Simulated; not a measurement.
# GaPH2 (triplet): from Hartree-Fock to the top rungs, cc-pVDZ

Aim: climb from Hartree-Fock through coupled cluster for GaPH2 (triplet) at one geometry and basis, and see what each rung misses.

The runs use an electronic-structure code, Gaussian basis; cc-pVDZ, core rule «outside noble gas», up to 19 orbitals frozen.

Plan: UHF; CCSD(T) on ROHF; CCSD(T) on UHF; BCCD(T) on ROHF; CISD; CCSDT(Q) on ROHF; CCSDT(Q) on UHF.

26 further runs of the same task are left out: 10 for a known fault of the program, 5 that didn't finish, 11 set aside as unsound or not needed.

### 1 The geometry

The geometry is a PBE0/def2-TZVP stationary point (not a proven minimum) of the parent state, kept for this charge and spin. No spin-orbit coupling is included. The filled d shell of Ga may be among the frozen orbitals whatever the setting's name suggests; the logs give the count.

4 atoms, charge 0, spin multiplicity 3.

Atoms are counted from 1 here; the program's logs count them from 0.

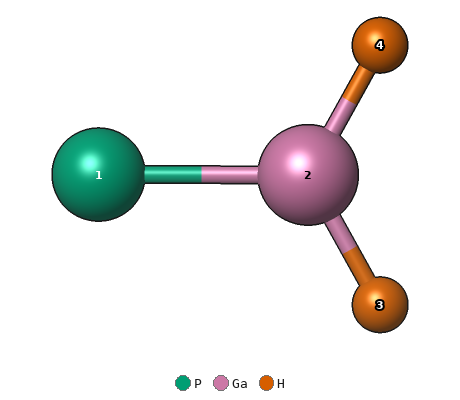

The structure; phosphorus teal, gallium pink, hydrogen orange; atoms are numbered from 1 in the order of the file.

In the tables R marks a restricted open-shell determinant and U an unrestricted one; energies count from the table's Hartree-Fock row.

### 2 UHF

in.yaml

```yaml
crystal:
  periodic: [false, false, false]
  atoms:
    - {symbol: P, position_ang: [0.000000, 0.000000, 1.555575]}
    - {symbol: Ga, position_ang: [0.000000, 0.000000, -0.650327]}
    - {symbol: H, position_ang: [0.000000, -1.370553, -1.408428]}
    - {symbol: H, position_ang: [0.000000, 1.370553, -1.408428]}
basis:
  gaussian: {orbitals: cc-pVDZ}
magnetization: {spin_polarized: true, initial_magnetization: 2}
hamiltonian: {xc: hf}
output: {orbitals: {seedname: orbitals}}
```

Launch:

```console
> dft run in.yaml --threads 1 --pin off --events-out ev --progress --plain --max-ram 2393MiB
```

Log:

```text
Functional definition: HF
  name "HF"
  cite "Fock, Z. Phys. 61, 126 (1930) doi:10.1007/BF01340294"
  parent pbe
  exchange = exact_x
  correlation = 0
600 factors; integrals over basis functions are off by at most 7.8e-4 eV
mean field evaluation 1: about -61635.2108 eV, gradient 7.3e0 eV
mean field evaluation 2: about -61635.2170 eV, gradient 7.3e0 eV
mean field evaluation 4: about -61635.9902 eV, gradient 7.6e-1 eV
mean field evaluation 8: about -61635.9998 eV, gradient 1.8e-3 eV
mean field evaluation 16: about -61635.9142 eV, gradient 8.1e-1 eV
mean field evaluation 32: about -61628.7053 eV, gradient 9.7e0 eV
mean field -61635.99981814 eV, -2265.0812149356 hartree, gradient 1.1e-5 eV, S^2 2.014936; 2 other end points of the search recorded, 0 dependent functions left out
reference -61635.99981814 eV, -2265.0812149356 hartree; 25, 23 occupied and 30, 32 virtual orbitals, 600 factors
Total energy: -61635.99981814 eV, -2265.0812149356 hartree
```

It took 1.4 s on 1 thread of Arm Neoverse V2, shared host.

From the report: ⟨S²⟩ of the determinant 2.015 (pure triplet: 2.00).

### 3 CCSD(T) on ROHF

in.yaml: that of step 2 with these lines changed.

```diff
@@ -9,4 +9,4 @@
   gaussian: {orbitals: cc-pVDZ}
-magnetization: {spin_polarized: true, initial_magnetization: 2}
-hamiltonian: {xc: hf}
-output: {orbitals: {seedname: orbitals}}
+magnetization: {spin_polarized: false, initial_magnetization: 2}
+correlation: {method: ccsd_t, electrons: outside_noble_gas}
+output: {forces: true}
```

The command is unchanged.

Log, cut to the lines that bear on the results:

```text
Functional definition: HF
  name "HF"
  cite "Fock, Z. Phys. 61, 126 (1930) doi:10.1007/BF01340294"
  parent pbe
[...]
600 factors; integrals over basis functions are off by at most 7.8e-4 eV
[...]
mean field -61635.86263718 eV, -2265.0761736283 hartree, gradient 9.8e-7 eV, S^2 2.000000; 4 other end points of the search recorded, 0 dependent functions left out
[...]
determinant -61635.86263718 eV, -2265.0761736283 hartree, with singles and doubles -61640.71538957 eV, -2265.2545089893 hartree
determinant -61634.34264352 eV, -2265.0203148913 hartree, with singles and doubles -61639.39510691 eV, -2265.2059894965 hartree
determinant -61633.70319129 eV, -2264.9968154556 hartree, with singles and doubles -61638.64595804 eV, -2265.1784587832 hartree
19 core orbitals not correlated: weight in the atoms' cores, before any rotation towards them, 0.997 or more for the frozen orbitals, at most 0.003 for the correlated occupied ones
reference -61635.86263718 eV, -2265.0761736283 hartree; 6, 4 occupied and 30, 32 virtual orbitals, 600 factors
second order -3.84016351 eV of doubles, -0.08211237 eV of singles
cycle   1  -4.85279173 eV  change   -3.9e-5 eV  update   4.4e-4
[...]
cycle   8  -4.85286993 eV  change    8.8e-7 eV  update   3.0e-7
perturbative correction -0.10883227 eV, -0.0039995121 hartree
[...]
Total energy: -61640.82433939 eV, -2265.2585128211 hartree
Atom 0 at     0.000000     0.000000     1.555575 Å, force    -0.000000    -0.000000     2.254108 eV/Å
Atom 1 at     0.000000     0.000000    -0.650327 Å, force    -0.000000     0.000000    -1.755759 eV/Å
Atom 2 at     0.000000    -1.370553    -1.408428 Å, force    -0.000000    -0.238371    -0.249174 eV/Å
Atom 3 at     0.000000     1.370553    -1.408428 Å, force     0.000000     0.238371    -0.249174 eV/Å
Dipole moment:    -0.000000    -0.000000    -0.081618 e Å
```

Wall time 4.9 s (1 thread of Arm Neoverse V2, shared host).

From the report: correlation -4.9617 eV; T1 0.018; largest double amplitude 0.04.

### 4 CCSD(T) on UHF

in.yaml: that of step 3 with these lines changed.

```diff
@@ -9,3 +9,3 @@
   gaussian: {orbitals: cc-pVDZ}
-magnetization: {spin_polarized: false, initial_magnetization: 2}
+magnetization: {spin_polarized: true, initial_magnetization: 2}
 correlation: {method: ccsd_t, electrons: outside_noble_gas}
```

Launched as before.

Log, cut to the lines that bear on the results:

```text
Functional definition: HF
  name "HF"
  cite "Fock, Z. Phys. 61, 126 (1930) doi:10.1007/BF01340294"
  parent pbe
[...]
600 factors; integrals over basis functions are off by at most 7.8e-4 eV
[...]
mean field -61635.99981814 eV, -2265.0812149356 hartree, gradient 1.8e-6 eV, S^2 2.014936; 4 other end points of the search recorded, 0 dependent functions left out
determinant -61635.99981814 eV, -2265.0812149356 hartree, with singles and doubles -61640.71969901 eV, -2265.2546673582 hartree
determinant -61634.48201610 eV, -2265.0254367394 hartree, with singles and doubles -61639.40199491 eV, -2265.2062426258 hartree
determinant -61633.81762727 eV, -2265.0010209000 hartree, with singles and doubles -61638.65092820 eV, -2265.1786414332 hartree
19 core orbitals not correlated: weight in the atoms' cores, before any rotation towards them, 0.997 or more for the frozen orbitals, at most 0.003 for the correlated occupied ones
reference -61635.99981814 eV, -2265.0812149356 hartree; 6, 4 occupied and 30, 32 virtual orbitals, 600 factors
second order -3.75727223 eV of doubles, -0.00000000 eV of singles
cycle   1  -4.71988233 eV  change   -1.5e-6 eV  update   4.6e-4
[...]
cycle   8  -4.71994387 eV  change    1.0e-6 eV  update   3.5e-7
perturbative correction -0.10526403 eV, -0.0038683818 hartree
[...]
Total energy: -61640.82502605 eV, -2265.2585380554 hartree
Atom 0 at     0.000000     0.000000     1.555575 Å, force    -0.000000     0.000000     2.253383 eV/Å
Atom 1 at     0.000000     0.000000    -0.650327 Å, force    -0.000000     0.000000    -1.755298 eV/Å
Atom 2 at     0.000000    -1.370553    -1.408428 Å, force    -0.000000    -0.238179    -0.249043 eV/Å
Atom 3 at     0.000000     1.370553    -1.408428 Å, force     0.000000     0.238179    -0.249043 eV/Å
Dipole moment:    -0.000000     0.000000    -0.081745 e Å
```

It took 4.6 s on 1 thread of Arm Neoverse V2, shared host.

From the report: ⟨S²⟩ of the determinant 2.015 (pure triplet: 2.00); correlation -4.8252 eV; T1 0.015; largest double amplitude 0.04.

### 5 BCCD(T) on ROHF

in.yaml: that of step 4 with these lines changed.

```diff
@@ -9,4 +9,3 @@
   gaussian: {orbitals: cc-pVDZ}
-magnetization: {spin_polarized: true, initial_magnetization: 2}
-correlation: {method: ccsd_t, electrons: outside_noble_gas}
-output: {forces: true}
+magnetization: {spin_polarized: false, initial_magnetization: 2}
+correlation: {method: bccd_t, electrons: outside_noble_gas}
```

Launched as before.

Log, cut to the lines that bear on the results:

```text
Functional definition: HF
  name "HF"
  cite "Fock, Z. Phys. 61, 126 (1930) doi:10.1007/BF01340294"
  parent pbe
[...]
600 factors; integrals over basis functions are off by at most 7.8e-4 eV
[...]
mean field -61635.86263718 eV, -2265.0761736283 hartree, gradient 9.8e-7 eV, S^2 2.000000; 4 other end points of the search recorded, 0 dependent functions left out
[...]
determinant -61635.86263718 eV, -2265.0761736283 hartree, with singles and doubles -61640.71538957 eV, -2265.2545089893 hartree
determinant -61634.34264352 eV, -2265.0203148913 hartree, with singles and doubles -61639.39510691 eV, -2265.2059894965 hartree
determinant -61633.70319129 eV, -2264.9968154556 hartree, with singles and doubles -61638.64595804 eV, -2265.1784587832 hartree
19 core orbitals not correlated: weight in the atoms' cores, before any rotation towards them, 0.997 or more for the frozen orbitals, at most 0.003 for the correlated occupied ones
reference -61635.86263718 eV, -2265.0761736283 hartree; 6, 4 occupied and 30, 32 virtual orbitals, 600 factors
second order -3.84016351 eV of doubles, -0.08211237 eV of singles
cycle   1  -4.85360867 eV  change   -8.6e-4 eV  update   2.6e-3
[...]
cycle   7  -4.85226871 eV  change   -4.4e-6 eV  update   7.2e-6
perturbative correction -0.11012054 eV, -0.0040468552 hartree
Total energy: -61640.82502644 eV, -2265.2585380697 hartree
```

Run time: 2.8 s. Hardware: 1 thread of Arm Neoverse V2, shared host.

From the report: correlation -4.9624 eV; largest double amplitude 0.04.

### 6 CISD

in.yaml: that of step 5 with these lines changed.

```diff
@@ -10,2 +10,2 @@
 magnetization: {spin_polarized: false, initial_magnetization: 2}
-correlation: {method: bccd_t, electrons: outside_noble_gas}
+correlation: {active_space: {ras: {orbitals: [4, 2, 30], electrons: 10, max_holes: 2, max_particles: 2}, fixed_orbitals: true}}
```

Same command.

Log:

```text
Functional definition: HF
  name "HF"
  cite "Fock, Z. Phys. 61, 126 (1930) doi:10.1007/BF01340294"
  parent pbe
  exchange = exact_x
  correlation = 0
600 factors; integrals over basis functions are off by at most 7.8e-4 eV
mean field evaluation 1: about -61635.1200 eV, gradient 9.0e0 eV
mean field evaluation 2: about -61635.1260 eV, gradient 9.0e0 eV
mean field evaluation 4: about -61635.8608 eV, gradient 6.3e-1 eV
mean field evaluation 8: about -61635.8626 eV, gradient 1.6e-4 eV
mean field evaluation 16: about -61635.8567 eV, gradient 4.3e-1 eV
mean field -61635.86263718 eV, -2265.0761736283 hartree, gradient 9.8e-7 eV, S^2 2.000000; 2 other end points of the search recorded, 0 dependent functions left out
reference -61635.86263718 eV, -2265.0761736283 hartree; 25, 23 occupied and 30, 32 virtual orbitals, 600 factors
state -61640.38911494 eV, -2265.2425186178 hartree
Total energy: -61640.38911494 eV, -2265.2425186178 hartree
```

Run time: 2.1 s. Hardware: 1 thread of Arm Neoverse V2, shared host.

From the report: 33,270 determinants.

### 7 CCSDT(Q) on ROHF

in.yaml: that of step 6 with these lines changed.

```diff
@@ -10,2 +10,2 @@
 magnetization: {spin_polarized: false, initial_magnetization: 2}
-correlation: {active_space: {ras: {orbitals: [4, 2, 30], electrons: 10, max_holes: 2, max_particles: 2}, fixed_orbitals: true}}
+correlation: {method: ccsdt_q, electrons: outside_noble_gas}
```

Launched as before.

Log, cut to the lines that bear on the results:

```text
Functional definition: HF
  name "HF"
  cite "Fock, Z. Phys. 61, 126 (1930) doi:10.1007/BF01340294"
  parent pbe
[...]
1080 factors; integrals over basis functions are off by at most 2.1e-7 eV
[...]
mean field -61635.86283049 eV, -2265.0761807323 hartree, gradient 1.0e-6 eV, S^2 2.000000; 4 other end points of the search recorded, 0 dependent functions left out
[...]
determinant -61635.86283049 eV, -2265.0761807323 hartree, with singles and doubles -61640.71560531 eV, -2265.2545169175 hartree
determinant -61634.34283269 eV, -2265.0203218433 hartree, with singles and doubles -61639.39531691 eV, -2265.2059972138 hartree
determinant -61633.70338045 eV, -2264.9968224071 hartree, with singles and doubles -61638.64617140 eV, -2265.1784666241 hartree
19 core orbitals not correlated: weight in the atoms' cores, before any rotation towards them, 0.997 or more for the frozen orbitals, at most 0.003 for the correlated occupied ones
reference -61635.86283049 eV, -2265.0761807323 hartree; 6, 4 occupied and 30, 32 virtual orbitals, 1080 factors
second order -3.84020414 eV of doubles, -0.08211312 eV of singles
cycle   1  -4.61175815 eV  change   -6.9e-1 eV  update   6.9e-2
[...]
cycle  16  -4.98763923 eV  change    3.8e-7 eV  update   3.6e-7
perturbative correction -0.00600804 eV, -0.0002207912 hartree
Total energy: -61640.85647776 eV, -2265.2596938844 hartree
```

Wall time 13 s (1 thread of Arm Neoverse V2, shared host); peak memory 0.27 GiB.

From the report: correlation -4.9936 eV; T1 0.019; largest double amplitude 0.04.

### 8 CCSDT(Q) on UHF

in.yaml: that of step 7 with these lines changed.

```diff
@@ -9,3 +9,3 @@
   gaussian: {orbitals: cc-pVDZ}
-magnetization: {spin_polarized: false, initial_magnetization: 2}
+magnetization: {spin_polarized: true, initial_magnetization: 2}
 correlation: {method: ccsdt_q, electrons: outside_noble_gas}
```

Same command.

Log, cut to the lines that bear on the results:

```text
Functional definition: HF
  name "HF"
  cite "Fock, Z. Phys. 61, 126 (1930) doi:10.1007/BF01340294"
  parent pbe
[...]
1080 factors; integrals over basis functions are off by at most 2.1e-7 eV
[...]
mean field -61636.00001313 eV, -2265.0812221010 hartree, gradient 1.8e-6 eV, S^2 2.014936; 4 other end points of the search recorded, 0 dependent functions left out
determinant -61636.00001313 eV, -2265.0812221010 hartree, with singles and doubles -61640.71991470 eV, -2265.2546752847 hartree
determinant -61634.48220513 eV, -2265.0254436859 hartree, with singles and doubles -61639.40220475 eV, -2265.2062503370 hartree
determinant -61633.81781630 eV, -2265.0010278468 hartree, with singles and doubles -61638.65114149 eV, -2265.1786492716 hartree
19 core orbitals not correlated: weight in the atoms' cores, before any rotation towards them, 0.997 or more for the frozen orbitals, at most 0.003 for the correlated occupied ones
reference -61636.00001313 eV, -2265.0812221010 hartree; 6, 4 occupied and 30, 32 virtual orbitals, 1080 factors
second order -3.75731130 eV of doubles, -0.00000000 eV of singles
cycle   1  -4.45325639 eV  change   -7.0e-1 eV  update   7.2e-2
[...]
cycle  16  -4.85113700 eV  change    4.8e-7 eV  update   3.8e-7
perturbative correction -0.00592489 eV, -0.0002177358 hartree
Total energy: -61640.85707502 eV, -2265.2597158334 hartree
```

Wall time 12 s (1 thread of Arm Neoverse V2, shared host); peak memory 0.25 GiB.

From the report: ⟨S²⟩ of the determinant 2.015 (pure triplet: 2.00); correlation -4.8571 eV; T1 0.016; largest double amplitude 0.04.

### 9 The ladder

The yardstick is UCCSDT(Q), where the cluster series has nearly closed. Rows without a time come out of other runs: HF, MP2 and CCSD of CCSD(T), CCSDT of CCSDT(Q). The times of RCCSD(T), UCCSD(T) include forces.

Differences are taken before rounding.

```
   method  energy from the lowest RHF (meV)  from UCCSDT(Q) (meV)   time
      RHF                               0.0               +4994.4       
      UHF                            -137.2               +4857.3       
     RMP2                           -3922.3               +1072.2       
     UMP2                           -3894.5               +1100.0       
    RCCSD                           -4852.9                +141.6       
    UCCSD                           -4857.1                +137.3       
 RCCSD(T)                           -4961.7                 +32.7  4.9 s
 UCCSD(T)                           -4962.4                 +32.0  4.6 s
  BCCD(T)                           -4962.4                 +32.0  2.8 s
   RCCSDT                           -4987.8                  +6.6       
   UCCSDT                           -4988.5                  +5.9       
RCCSDT(Q)                           -4993.8                  +0.6   13 s
UCCSDT(Q)                           -4994.4                     0   12 s
```

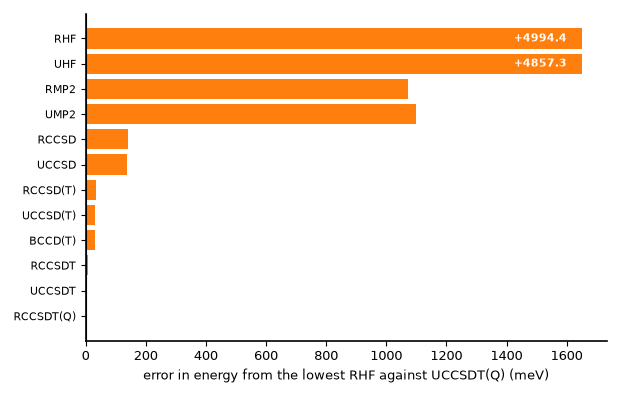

Deviations from UCCSDT(Q), method by method. Bars with a number in them are cut short.

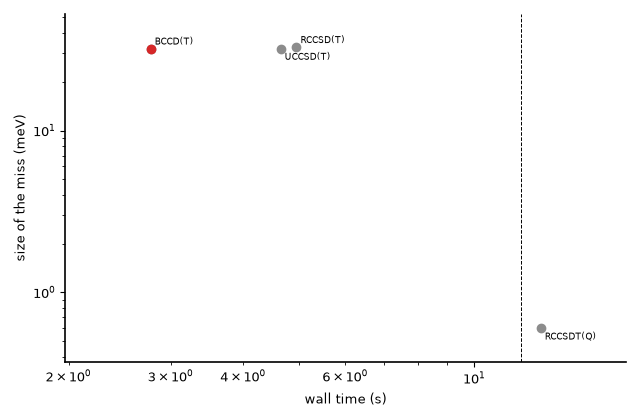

Miss against cost. Red marks the levels that no quicker level drawn beats (of those quicker than the yardstick), and the dashed line is the time of UCCSDT(Q). Times are from a shared host.

Not comparable, so not listed: CISD (they don't share determinant, frozen orbitals or solution with the rows shown, or repeat one).

### 10 Summary of results

| quantity | value |
| --- | --- |
| UCCSDT(Q) below the RHF energy | -4.9944 eV |
| RMP2 from UCCSDT(Q) | +1072.2 meV |
| UMP2 from UCCSDT(Q) | +1100.0 meV |
| RCCSD from UCCSDT(Q) | +141.6 meV |
| RCCSD(T) from UCCSDT(Q) | +32.7 meV |
| UCCSD(T) from UCCSDT(Q) | +32.0 meV |
| RCCSDT(Q) from UCCSDT(Q) | +0.6 meV |
| levels within 1 kcal/mol (43 meV) | RCCSD(T), UCCSD(T), BCCD(T), RCCSDT, UCCSDT, RCCSDT(Q) |
| T1 diagnostic | 0.018 |

What this shows: RCCSD(T) lands +32.7 meV from the yardstick (0.7 % of the correlation energy). These misses are within one basis, not against nature; the frozen cores of restricted and unrestricted runs differ, which can shift their rows.

For cost: BCCD(T) gets within 32.0 meV in 2.8 s, where UCCSDT(Q) took 12 s.
